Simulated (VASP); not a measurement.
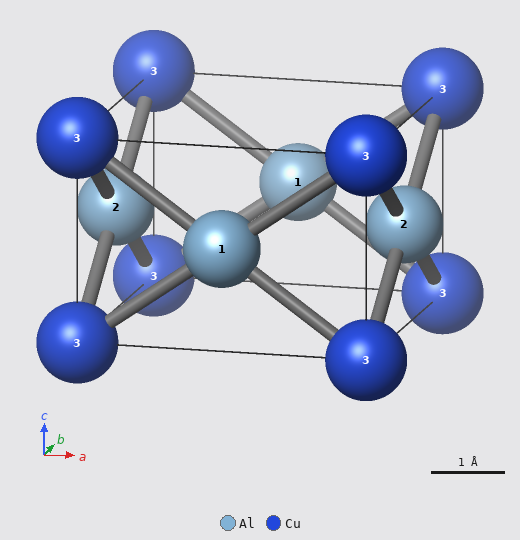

Figure 1. The structure as given in the input (ball-and-stick view of the cell of the calculation, seen slightly off an axis; atoms are numbered from 1 in the order of the input).

**Run report: Al2Cu, geometry relaxation (part 1 of 3)**

The run: geometry relaxation of Al2Cu (3 atoms in the cell). Method and program: Kohn-Sham DFT of a periodic cell, r2SCAN with rVV10, VASP PAW PBE potentials, recommended, no spin polarisation (VASP 6.6.1).

The structure derives from a Materials Project entry.

INCAR:
```
SYSTEM = Al2Cu
PREC = Accurate
ENCUT = 600
EDIFF = 1E-7
ISMEAR = 0
SIGMA = 0.1
LREAL = .FALSE.
LASPH = .TRUE.
NELM = 80
ALGO = Normal
ISIF = 3
LWAVE = .FALSE.
LCHARG = .FALSE.
METAGGA = R2SCAN
LMIXTAU = .TRUE.
LUSE_VDW = .TRUE.
IVDW_NL = 2
BPARAM = 11.95
CPARAM = 0.0093
IBRION = 2
NSW = 90
EDIFFG = -0.005
```

KPOINTS:
```
regular mesh
0
G
  10 10 14
  0 0 0
```

POSCAR:
```
Al2Cu
1.0
    4.1051820000      0.0000000000      0.0000000000
    0.0000000000      4.1051820000      0.0000000000
    0.0000000000      0.0000000000      2.8913130000
Al Cu
2 1
Direct
    0.5000000000      0.0000000000      0.5000000000
    0.0000000000      0.5000000000      0.5000000000
    0.0000000000      0.0000000000      0.0000000000
```

Run as:
```bash
cat potpaw_PBE.64/Al/POTCAR potpaw_PBE.64/Cu/POTCAR > POTCAR
mpirun -np 1 vasp_std > vasp.out
```

OSZICAR:
```
N       E                     dE             d eps       ncg     rms          rms(c)
DAV:   1     0.637560357940E+02    0.63756E+02   -0.80943E+03  4032   0.173E+03
DAV:   2    -0.240260928988E+02   -0.87782E+02   -0.82435E+02  4088   0.273E+02
DAV:   3    -0.277968694398E+02   -0.37708E+01   -0.35791E+01  5248   0.741E+01
DAV:   4    -0.278831575164E+02   -0.86288E-01   -0.86130E-01  5132   0.862E+00
DAV:   5    -0.278864722852E+02   -0.33148E-02   -0.33144E-02  5868   0.181E+00    0.131E+01
DAV:   6    -0.269139874053E+02    0.97248E+00   -0.45406E+01  4564   0.259E+02    0.106E+01
DAV:   7    -0.240101925221E+02    0.29038E+01   -0.10374E+01  4936   0.108E+02    0.204E+00
DAV:   8    -0.240112676522E+02   -0.10751E-02   -0.16223E+00  5928   0.408E+01    0.228E+00
DAV:   9    -0.239336531563E+02    0.77614E-01   -0.23497E-01  5668   0.173E+01    0.858E-01
DAV:  10    -0.239475964982E+02   -0.13943E-01   -0.23375E-02  4232   0.168E+00    0.549E-01
DAV:  11    -0.239349198830E+02    0.12677E-01   -0.13287E-02  5980   0.241E+00    0.237E-01
DAV:  12    -0.239437488720E+02   -0.88290E-02   -0.10428E-02  4828   0.266E+00    0.460E-02
DAV:  13    -0.239438458330E+02   -0.96961E-04   -0.32797E-04  4644   0.197E-01    0.344E-02
DAV:  14    -0.239438390286E+02    0.68044E-05   -0.12897E-04  5256   0.388E-01    0.236E-02
DAV:  15    -0.239438341333E+02    0.48953E-05   -0.34508E-05  5484   0.172E-01    0.903E-03
DAV:  16    -0.239438355763E+02   -0.14430E-05   -0.17205E-05  4996   0.117E-01    0.417E-03
DAV:  17    -0.239438351459E+02    0.43041E-06   -0.14846E-06  5540   0.373E-02    0.322E-04
DAV:  18    -0.239438349984E+02    0.14748E-06   -0.38121E-08  2340   0.316E-03    0.786E-04
DAV:  19    -0.239438351306E+02   -0.13219E-06   -0.40916E-08  2308   0.533E-03    0.197E-04
DAV:  20    -0.239438351710E+02   -0.40386E-07   -0.66745E-09  2236   0.110E-03
   1 F= -.23943835E+02 E0= -.23941607E+02  d E =-.239438E+02
       N       E                     dE             d eps       ncg     rms          rms(c)
DAV:   1    -0.244629002834E+02   -0.51907E+00   -0.64103E+00  4584   0.828E+01    0.633E+00
DAV:   2    -0.245387105450E+02   -0.75810E-01   -0.82146E+00  4836   0.117E+02    0.457E+00
DAV:   3    -0.239610092803E+02    0.57770E+00   -0.21512E+00  4884   0.591E+01    0.634E-01
DAV:   4    -0.239623223065E+02   -0.13130E-02   -0.16640E-01  5856   0.879E+00    0.778E-01
DAV:   5    -0.239539324015E+02    0.83899E-02   -0.32372E-02  5264   0.680E+00    0.153E-01
DAV:   6    -0.239543599890E+02   -0.42759E-03   -0.30591E-03  4268   0.676E-01    0.580E-02
DAV:   7    -0.239543766199E+02   -0.16631E-04   -0.98856E-04  4120   0.388E-01    0.670E-02
DAV:   8    -0.239543644111E+02    0.12209E-04   -0.42863E-04  5252   0.718E-01    0.112E-02
DAV:   9    -0.239543668871E+02   -0.24761E-05   -0.18482E-05  4424   0.608E-02    0.769E-03
DAV:  10    -0.239543652280E+02    0.16592E-05   -0.16301E-05  4852   0.123E-01    0.387E-03
DAV:  11    -0.239543652404E+02   -0.12467E-07   -0.17845E-06  5048   0.338E-02    0.183E-03
DAV:  12    -0.239543652837E+02   -0.43286E-07   -0.12713E-07  2768   0.473E-03
   2 F= -.23954365E+02 E0= -.23952025E+02  d E =-.105301E-01
       N       E                     dE             d eps       ncg     rms          rms(c)
DAV:   1    -0.239947133874E+02   -0.40348E-01   -0.54083E-01  4504   0.249E+01    0.161E+00
DAV:   2    -0.239872878261E+02    0.74256E-02   -0.47417E-01  4928   0.280E+01    0.111E+00
DAV:   3    -0.239577812333E+02    0.29507E-01   -0.13840E-01  4896   0.154E+01    0.297E-01
DAV:   4    -0.239565304067E+02    0.12508E-02   -0.32961E-03  6096   0.155E+00    0.423E-02
DAV:   5    -0.239565022298E+02    0.28177E-04   -0.11788E-04  6024   0.151E-01    0.369E-02
DAV:   6    -0.239565086957E+02   -0.64659E-05   -0.33996E-05  5904   0.135E-01    0.193E-02
DAV:   7    -0.239565015789E+02    0.71168E-05   -0.28140E-05  4712   0.111E-01    0.117E-02
DAV:   8    -0.239565088078E+02   -0.72289E-05   -0.24665E-05  4708   0.118E-01    0.655E-03
DAV:   9    -0.239565096924E+02   -0.88455E-06   -0.11380E-06  4828   0.313E-02    0.677E-04
DAV:  10    -0.239565098026E+02   -0.11024E-06   -0.59858E-08  2136   0.826E-03    0.307E-04
DAV:  11    -0.239565097923E+02    0.10320E-07   -0.35280E-08  2068   0.600E-03
   3 F= -.23956510E+02 E0= -.23954198E+02  d E =-.126746E-01
       N       E                     dE             d eps       ncg     rms          rms(c)
DAV:   1    -0.239566023279E+02   -0.92525E-04   -0.13283E-03  4524   0.122E+00    0.822E-02
DAV:   2    -0.239565954885E+02    0.68394E-05   -0.12703E-03  4896   0.145E+00    0.579E-02
DAV:   3    -0.239565094236E+02    0.86065E-04   -0.36487E-04  4912   0.788E-01    0.134E-02
DAV:   4    -0.239565050897E+02    0.43339E-05   -0.81983E-06  5156   0.437E-02    0.331E-03
DAV:   5    -0.239565048639E+02    0.22585E-06   -0.75855E-07  5084   0.259E-02    0.139E-03
DAV:   6    -0.239565046777E+02    0.18614E-06   -0.15658E-07  2192   0.124E-02    0.782E-04
DAV:   7    -0.239565045946E+02    0.83162E-07   -0.22638E-07  2404   0.157E-02
   4 F= -.23956505E+02 E0= -.23954195E+02  d E =-.126694E-01
       N       E                     dE             d eps       ncg     rms          rms(c)
DAV:   1    -0.239572372664E+02   -0.73259E-03   -0.15652E-02  4884   0.158E+00    0.148E-01
DAV:   2    -0.239569435897E+02    0.29368E-03   -0.95874E-04  5236   0.112E+00    0.969E-02
DAV:   3    -0.239568604328E+02    0.83157E-04   -0.52553E-04  4884   0.918E-01    0.633E-02
DAV:   4    -0.239567911563E+02    0.69277E-04   -0.13584E-04  6184   0.433E-01    0.615E-03
DAV:   5    -0.239567916237E+02   -0.46749E-06   -0.92916E-06  4276   0.367E-02    0.305E-03
DAV:   6    -0.239567936797E+02   -0.20560E-05   -0.21968E-06  4180   0.173E-02    0.301E-03
DAV:   7    -0.239567937865E+02   -0.10681E-06   -0.40773E-07  4556   0.129E-02    0.103E-03
DAV:   8    -0.239567940561E+02   -0.26954E-06   -0.36417E-07  4204   0.118E-02    0.225E-04
DAV:   9    -0.239567940433E+02    0.12765E-07   -0.17566E-08  2100   0.194E-03
   5 F= -.23956794E+02 E0= -.23954435E+02  d E =-.289449E-03
       N       E                     dE             d eps       ncg     rms          rms(c)
DAV:   1    -0.239577275713E+02   -0.93352E-03   -0.29373E-02  4880   0.216E+00    0.202E-01
DAV:   2    -0.239571782920E+02    0.54928E-03   -0.17614E-03  5236   0.151E+00    0.132E-01
DAV:   3    -0.239570275042E+02    0.15079E-03   -0.97266E-04  4884   0.125E+00    0.865E-02
DAV:   4    -0.239568977780E+02    0.12973E-03   -0.25533E-04  6176   0.595E-01    0.836E-03
DAV:   5    -0.239568984669E+02   -0.68890E-06   -0.17389E-05  4284   0.502E-02    0.416E-03
DAV:   6    -0.239569020976E+02   -0.36307E-05   -0.40901E-06  4196   0.236E-02    0.409E-03
DAV:   7    -0.239569022018E+02   -0.10427E-06   -0.76257E-07  5016   0.177E-02    0.141E-03
DAV:   8    -0.239569026164E+02   -0.41455E-06   -0.67472E-07  4528   0.161E-02    0.301E-04
DAV:   9    -0.239569026057E+02    0.10752E-07   -0.32725E-08  2116   0.266E-03
   6 F= -.23956903E+02 E0= -.23954490E+02  d E =-.398011E-03
       N       E                     dE             d eps       ncg     rms          rms(c)
DAV:   1    -0.239569235618E+02   -0.20945E-04   -0.62398E-04  4884   0.314E-01    0.295E-02
DAV:   2    -0.239569114620E+02    0.12100E-04   -0.37360E-05  5228   0.220E-01    0.193E-02
DAV:   3    -0.239569094607E+02    0.20012E-05   -0.20729E-05  4892   0.182E-01    0.126E-02
DAV:   4    -0.239569065929E+02    0.28678E-05   -0.53800E-06  6196   0.861E-02    0.125E-03
DAV:   5    -0.239569064778E+02    0.11510E-06   -0.36895E-07  4148   0.742E-03    0.577E-04
DAV:   6    -0.239569064921E+02   -0.14298E-07   -0.81815E-08  2276   0.352E-03
   7 F= -.23956906E+02 E0= -.23954500E+02  d E =-.401898E-03
       N       E                     dE             d eps       ncg     rms          rms(c)
DAV:   1    -0.239571234182E+02   -0.21694E-03   -0.29697E-03  4560   0.182E+00    0.123E-01
DAV:   2    -0.239570909089E+02    0.32509E-04   -0.28340E-03  4880   0.217E+00    0.867E-02
DAV:   3    -0.239569130354E+02    0.17787E-03   -0.81231E-04  4908   0.118E+00    0.199E-02
DAV:   4    -0.239569104579E+02    0.25775E-05   -0.19105E-05  4580   0.588E-02    0.527E-03
DAV:   5    -0.239569099912E+02    0.46669E-06   -0.19834E-06  5384   0.434E-02    0.203E-03
DAV:   6    -0.239569103386E+02   -0.34735E-06   -0.55149E-07  4848   0.191E-02    0.150E-03
DAV:   7    -0.239569103671E+02   -0.28497E-07   -0.41786E-08  2248   0.441E-03
   8 F= -.23956910E+02 E0= -.23954503E+02  d E =-.387497E-05
       N       E                     dE             d eps       ncg     rms          rms(c)
DAV:   1    -0.239569341025E+02   -0.23764E-04   -0.29958E-04  4564   0.579E-01    0.394E-02
DAV:   2    -0.239569340708E+02    0.31708E-07   -0.29357E-04  4896   0.699E-01    0.280E-02
DAV:   3    -0.239569130550E+02    0.21016E-04   -0.84252E-05  4916   0.379E-01    0.637E-03
DAV:   4    -0.239569116592E+02    0.13958E-05   -0.19313E-06  4856   0.198E-02    0.159E-03
DAV:   5    -0.239569115900E+02    0.69196E-07   -0.15026E-07  2308   0.133E-02
   9 F= -.23956912E+02 E0= -.23954505E+02  d E =-.509791E-05
```

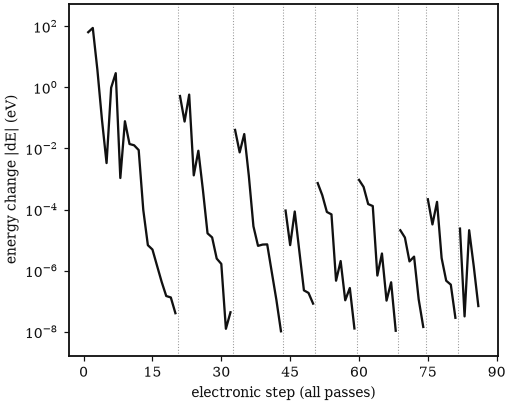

Figure 2. Convergence of the self-consistent field: energy change |dE| against the electronic step. Each stretch between dotted lines is the SCF of one geometry step of a relaxation. The 9 ionic steps take 5 to 20 electronic steps each. The density is held fixed in the first few steps, and dE rises again when its update begins.

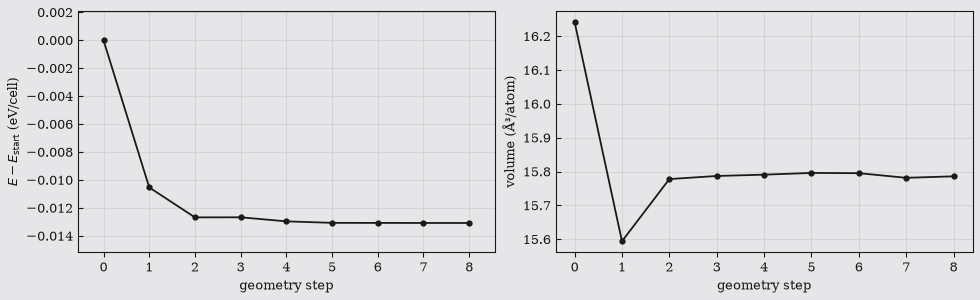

Figure 3. Progress of the relaxation, step by step (steps are counted from 0).

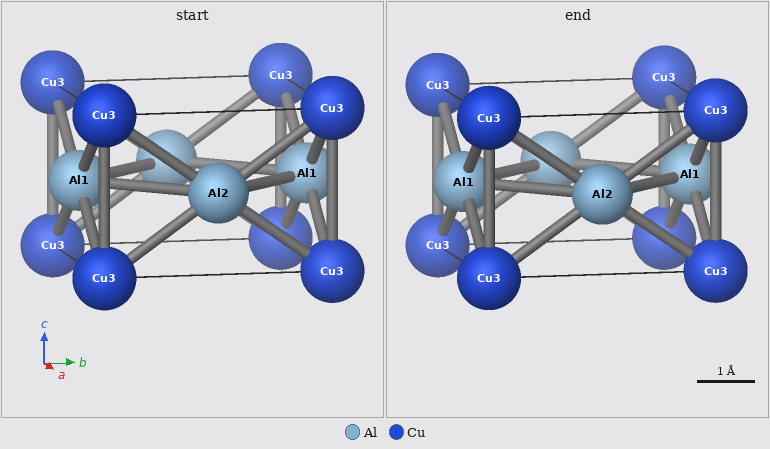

Figure 4. Before (left) and after (right) the relaxation, at one scale (ball-and-stick view of the cell of the calculation, seen slightly off an axis). No atom moves by more than 0.005 Å relative to the cell. Cell: a = b 4.105 → 4.080 Å (−0.6 %), c 2.891 → 2.845 Å (−1.6 %). Volume −2.8 %. Among the contacts that change: Al1–Al1 2.891 → 2.845 Å, Cu3–Cu3 2.891 → 2.845 Å, Al1–Cu3 2.511 → 2.487 Å, Al1–Al2 2.903 → 2.885 Å. The space group stays P4/mmm (No. 123). Over 8 geometry steps the energy falls by 13.1 meV per cell of the calculation. All forces vanish by symmetry, so only the cell relaxes. (Atoms are counted from 1 in the order of the input.)

Parts of OUTCAR:
```
SYSTEM = Al2Cu
   PREC = Accurate
   ENCUT = 600
   EDIFF = 1E-7
   ISMEAR = 0
   LREAL = .FALSE.
   LASPH = .TRUE.
   NELM = 80
   ISIF = 3
   METAGGA = R2SCAN
   IVDW_NL = 2
   BPARAM = 11.95
   IBRION = 2
   NSW = 90
   EDIFFG = -0.005

 ion  position               nearest neighbor table
   1  0.500  0.000  0.500-   3 2.51   3 2.51   3 2.51   3 2.51   2 2.90   2 2.90   2 2.90   2 2.90

   2  0.000  0.500  0.500-   3 2.51   3 2.51   3 2.51   3 2.51   1 2.90   1 2.90   1 2.90   1 2.90

   3  0.000  0.000  0.000-   1 2.51   2 2.51   1 2.51   2 2.51   2 2.51   2 2.51   1 2.51   1 2.51

  LATTYP: Found a simple tetragonal cell.
 ALAT       =     4.1051820000
 C/A-ratio  =     0.7043081159

  Lattice vectors:

 A1 = (   4.1051820000,   0.0000000000,   0.0000000000)
 A2 = (   0.0000000000,   4.1051820000,   0.0000000000)
 A3 = (   0.0000000000,   0.0000000000,   2.8913130000)

Analysis of symmetry for initial positions (statically):
=====================================================================
 Subroutine PRICEL returns:
 Original cell was already a primitive cell.

 Routine SETGRP: Setting up the symmetry group for a
 simple tetragonal supercell.

 Subroutine GETGRP returns: Found 16 space group operations
 (whereof 16 operations were pure point group operations)
 out of a pool of 16 trial point group operations.

The static configuration has the point symmetry D_4h.

Analysis of symmetry for dynamics (positions and initial velocities):
=====================================================================
 Subroutine PRICEL returns:
 Original cell was already a primitive cell.

 Routine SETGRP: Setting up the symmetry group for a
 simple tetragonal supercell.

 Subroutine GETGRP returns: Found 16 space group operations
 (whereof 16 operations were pure point group operations)
 out of a pool of 16 trial point group operations.

The dynamic configuration has the point symmetry D_4h.

 Subroutine INISYM returns: Found 16 space group operations
 (whereof 16 operations are pure point group operations),
 and found     1 'primitive' translations

----------------------------------------------------------------------------------------

                                     Primitive cell

  volume of cell :      48.7259

  direct lattice vectors                    reciprocal lattice vectors
     4.105182000  0.000000000  0.000000000     0.243594559  0.000000000  0.000000000
     0.000000000  4.105182000  0.000000000     0.000000000  0.243594559  0.000000000
     0.000000000  0.000000000  2.891313000     0.000000000  0.000000000  0.345863627

  length of vectors
     4.105182000  4.105182000  2.891313000     0.243594559  0.243594559  0.345863627

  position of ions in fractional coordinates (direct lattice)
     0.500000000  0.000000000  0.500000000
     0.000000000  0.500000000  0.500000000
     0.000000000  0.000000000  0.000000000

  ion indices of the primitive-cell ions
   primitive index   ion index
                 1           1
                 2           2
                 3           3

----------------------------------------------------------------------------------------

 KPOINTS: regular mesh

Automatic generation of k-mesh.
 Grid dimensions read from file:
 generate k-points for:   10   10   14

 Generating k-lattice:

  Cartesian coordinates                     Fractional coordinates (reciprocal lattice)
     0.024359456  0.000000000  0.000000000     0.100000000  0.000000000  0.000000000
     0.000000000  0.024359456  0.000000000     0.000000000  0.100000000  0.000000000
     0.000000000  0.000000000  0.024704545     0.000000000  0.000000000  0.071428571

  Length of vectors
     0.024359456  0.024359456  0.024704545

  Shift w.r.t. Gamma in fractional coordinates (k-lattice)
     0.000000000  0.000000000  0.000000000

 Subroutine IBZKPT returns following result:
 ===========================================

 Found    168 irreducible k-points:
```

Timing: the VASP run behind this (3 atoms in its input) took 16 min (wall time) on one MPI rank of Intel Xeon 6975P-C (Granite Rapids). The host was shared with other jobs, which can slow a run.
